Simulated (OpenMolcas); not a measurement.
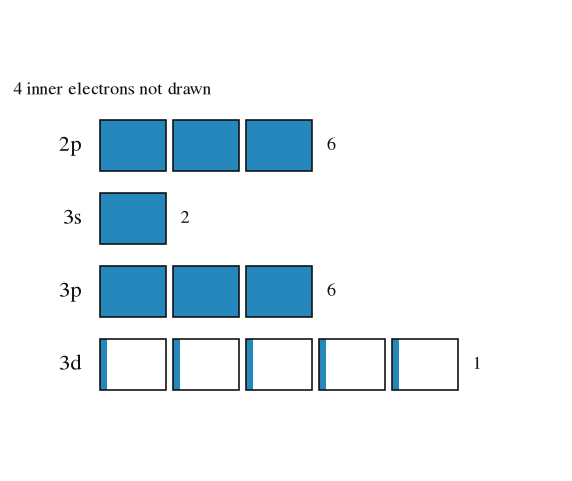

**Figure 1.** The outer shells of the leading configuration of the lowest level: a box for each of the 2l + 1 orbitals, shaded by the share of the shell that is filled, with the electron count at the right.

**Multiconfigurational calculation, with input and output: V⁴⁺**

System: V⁴⁺, among 2 point charges of −1.5 e at 1.91 Å, linear (D∞h), whose field is part of the energies.
Method: state-averaged CASSCF, active space 1 electron in the shell 3d, basis ANO-RCC-VDZP, DKH2 scalar Hamiltonian, spin-orbit coupling by RASSI with atomic mean-field integrals (OpenMolcas).

Results in brief:

- outcome: converged
- energy of the lowest spin-free term: −948.03625 hartree
- energy of the lowest spin-orbit level: −948.03735 hartree
- largest spread among components of a term: 0.0 cm⁻¹
- hardware: 1 CPU thread, shared host
- wall time: 1.6 s

Remarks:

Caveats: point charges lack covalency, field too small at true ligand charges.

Input:
```
&GATEWAY
Coord
1

V 0.0 0.0 0.0
Basis=ANO-RCC-VDZP
Group=XYZ
NoMove
AngMom=0.0 0.0 0.0
AMFI
XField
1 Angstrom 0
0.000000 0.000000 1.910000 -1.500000
&SEWARD
&RASSCF
FileOrb=start.orb
Symmetry=1
Spin=2
nActEl=1 0 0
Inactive=3 6
Ras2=5 0
CIRoot=5 5 1
SDav=5
CIMx=300
Iter=120 100
PrWF=0.3
OrbListing=Nothing
MaxOrb=0
>>> COPY $Project.JobIph JOB001
&RASSI
NrOfJobIphs=1 5
1 2 3 4 5
IphNames
JOB001
EJob
SpinOrbit
DIPRint=1.0
SOCoupling=1000.0
Subsets=2
Property=9
'ANGMOM' 1 'ANGMOM' 2 'ANGMOM' 3 'MLTPL  1' 1 'MLTPL  1' 2 'MLTPL  1' 3
'AMFI' 1 'AMFI' 2 'AMFI' 3
SOProperty=3
'ANGMOM' 1 'ANGMOM' 2 'ANGMOM' 3
```

The file start.orb holds starting orbitals from an earlier step. A driver script formed the levels outside the program, from RASSI's spin-orbit matrix and the active-space energies, averaged over the components of each term or state.

The program's output (extracts):
```
--- SEWARD ---
Basis set label: V.ANO-RCC...5S4P2D1F.

      Electronic valence basis set:
      ------------------
      Associated Effective Charge  23.000000 au
      Associated Actual Charge     23.000000 au
      Nuclear Model: Point charge

      Shell  nPrim  nBasis  Cartesian Spherical Contaminant
         s      21       5        X
         p      15       4        X
         d      10       2                 X
         f       6       1                 X
                  Relativistic Douglas-Kroll-Hess integrals:
                    - DKH order of Hamiltonian: 2
                    - DKH order of Properties : 0
                  Atomic mean-field integrals
--- RASSCF ---
Wave function specifications:
      -----------------------------

      Number of closed shell electrons          18
      Number of electrons in active shells       1
      Max number of holes in RAS1 space          0
      Max nr of electrons in RAS3 space          0
      Number of inactive orbitals                9
      Number of active orbitals                  5
      Number of secondary orbitals              20
      Spin quantum number                      0.5
      State symmetry                             1
Orbital specifications:
      -----------------------

      Symmetry species                           1   2
                                                ag  au
      Frozen orbitals                            0   0
      Inactive orbitals                          3   6
      Active orbitals                            5   0
      RAS1 orbitals                              0   0
      RAS2 orbitals                              5   0
      RAS3 orbitals                              0   0
      Secondary orbitals                         7  13
      Deleted orbitals                           0   0
      Number of basis functions                 15  19
      Number of CSFs                             5
      Number of root(s) required                 5
      Iter CI   SX   CI       RASSCF       Energy    max ROT     max BLB   max BLB  Level Ln srch  Step   QN
          iter iter root      energy       change     param      element    value   shift minimum  type update
 Nr of preliminary CI iterations:   1
        1   1    8    0  -947.73413429    0.00E+00   3.41E-01*   6  12 2 -5.69E-01*  0.00   0.00    SX    NO
        2   1    7    0  -948.00884937   -2.75E-01*  6.62E-02    4  10 2  8.72E-02*  0.02   0.00    SX    NO
        3   1    6    0  -948.01270111   -3.85E-03* -3.39E-02    6  12 2 -1.54E-02*  0.00   0.00    SX    NO
        4   1    6    0  -948.01315318   -4.52E-04*  1.85E-02    4  10 2  5.93E-03*  0.00   0.00    SX    NO
        5   1    6    0  -948.01322872   -7.55E-05* -9.96E-03    6  12 2 -2.53E-03*  0.00   0.65    QN   YES
        6   1    5    0  -948.01325861   -2.99E-05* -1.96E-03    6  12 2 -2.66E-04*  0.00   0.99    QN   YES
        7   1    5    0  -948.01325892   -3.10E-07*  7.26E-04    5  11 2  1.77E-04*  0.00   0.61    QN   YES
        8   1    4    0  -948.01325913   -2.07E-07* -3.54E-05    6  10 1  4.94E-06   0.00   1.00    QN   YES
        9   1    4    0  -948.01325913   -9.38E-11   1.41E-05    6  10 1 -3.14E-06   0.00   0.63    QN   YES
      Convergence after  9 iterations
       10   1    4    0  -948.01325913   -4.87E-11   1.41E-05    6  12 2 -3.23E-07   0.00   0.63    QN   YES
      Natural orbitals and occupation numbers for root  1
      sym 1:   1.000000   0.000000   0.000000   0.000000   0.000000
      Natural orbitals and occupation numbers for root  2
      sym 1:   0.000000   0.000000   0.000000  -0.000000   1.000000
      Natural orbitals and occupation numbers for root  3
      sym 1:  -0.000000  -0.000000   0.000000   1.000000   0.000000
::    RASSCF root number  1 Total energy:   -948.03625369
::    RASSCF root number  2 Total energy:   -948.03625369
::    RASSCF root number  3 Total energy:   -948.00454918
::    RASSCF root number  4 Total energy:   -948.00454918
::    RASSCF root number  5 Total energy:   -947.98468990
--- RASSI ---
SPIN-FREE ENERGIES:
  (Shifted by EMIN (a.u.) =       -948.0362536899)

 SF State       Relative EMIN(au)   Rel lowest level(eV)    D:o, cm**(-1)      L_eff

     1             0.0000000000        0.0000000000              0.0000         2.0
     2             0.0000000000        0.0000000000              0.0000         2.0
     3             0.0317045066        0.8627235744           6958.3349         2.0
     4             0.0317045066        0.8627235744           6958.3349         2.0
     5             0.0515637939        1.4031223120          11316.9447         2.0
     Dipole printing threshold changed to   1.00000000E+00
Eigenvalues of complex Hamiltonian:
   -----------------------------------
  (Shifted by EMIN (a.u.) =       -948.0362536899)

 SO State       Relative EMIN(au)   Rel lowest level(eV)    D:o, cm**(-1)     J-value

     1            -0.0010971013        0.0000000000              0.0000         1.1
     2            -0.0010971013        0.0000000000              0.0000         1.1
     3             0.0010626396        0.0587695454            474.0084         1.2
     4             0.0010626396        0.0587695454            474.0084         1.2
     5             0.0310773947        0.8755126374           7061.4856         1.8
     6             0.0310773947        0.8755126374           7061.4856         1.8
     7             0.0322796177        0.9082267941           7325.3431         1.9
     8             0.0322796177        0.9082267941           7325.3431         1.9
     9             0.0516502563        1.4353287220          11576.7069         2.2
    10             0.0516502563        1.4353287220          11576.7069         2.2
Weights of the five most important spin-orbit-free states for each spin-orbit state.

 SO State  Total energy (au)           Spin-free states, spin, and weights
 -------------------------------------------------------------------------------------------------------
    1        -0.001097       2 0.5  0.4995    1 0.5  0.4995    4 0.5  0.0005    3 0.5  0.0005    5 0.5  0.0000
    2        -0.001097       2 0.5  0.4995    1 0.5  0.4995    4 0.5  0.0005    3 0.5  0.0005    5 0.5  0.0000
    3         0.001063       2 0.5  0.5000    1 0.5  0.5000    5 0.5  0.0000    4 0.5  0.0000    3 0.5  0.0000
    4         0.001063       2 0.5  0.5000    1 0.5  0.5000    5 0.5  0.0000    4 0.5  0.0000    3 0.5  0.0000
    5         0.031077       3 0.5  0.4979    4 0.5  0.4979    5 0.5  0.0042    2 0.5  0.0000    1 0.5  0.0000
    6         0.031077       3 0.5  0.4979    4 0.5  0.4979    5 0.5  0.0042    2 0.5  0.0000    1 0.5  0.0000
    7         0.032280       4 0.5  0.4995    3 0.5  0.4995    2 0.5  0.0005    1 0.5  0.0005    5 0.5  0.0000
    8         0.032280       4 0.5  0.4995    3 0.5  0.4995    2 0.5  0.0005    1 0.5  0.0005    5 0.5  0.0000
    9         0.051650       5 0.5  0.9958    4 0.5  0.0021    3 0.5  0.0021    2 0.5  0.0000    1 0.5  0.0000
   10         0.051650       5 0.5  0.9958    4 0.5  0.0021    3 0.5  0.0021    2 0.5  0.0000    1 0.5  0.0000
 -------------------------------------------------------------------------------------------------------
```

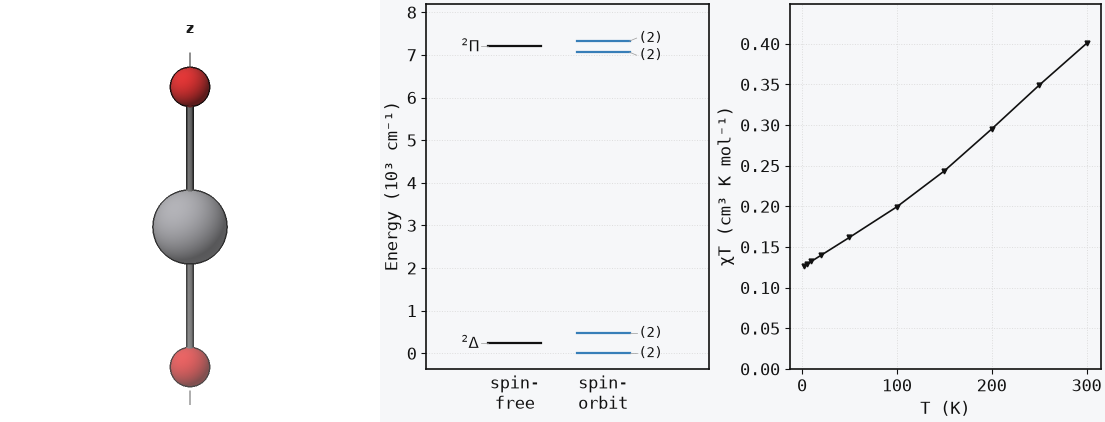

**Figure 2.** V⁴⁺ (3d) among 2 point charges of −1.5 e at 1.91 Å, arranged as: linear (D∞h), with its levels and susceptibility. Labels give the representation in O, Td, D4 or D3 as the site allows (double group for half-integer spin) where it could be assigned and, in brackets, the degeneracy; spin-free states, where drawn, share the zero of the spin-orbit levels. Powder susceptibility by Van Vleck's formula. The ground level is a Kramers doublet, 100 % from states of spin multiplicity 2. Its principal g values are 0.00, 0.00 and 2.00, easy-axis. The next level lies at 474 cm⁻¹. The lowest spin-free state is ²Δ, from the free-ion D term; of the same spin there follows at 6,960 cm⁻¹ (²Π) above it. χT is 0.126 cm³ K mol⁻¹ at 2 K and 0.400 at 300 K, an effective moment of 1.79 μB.
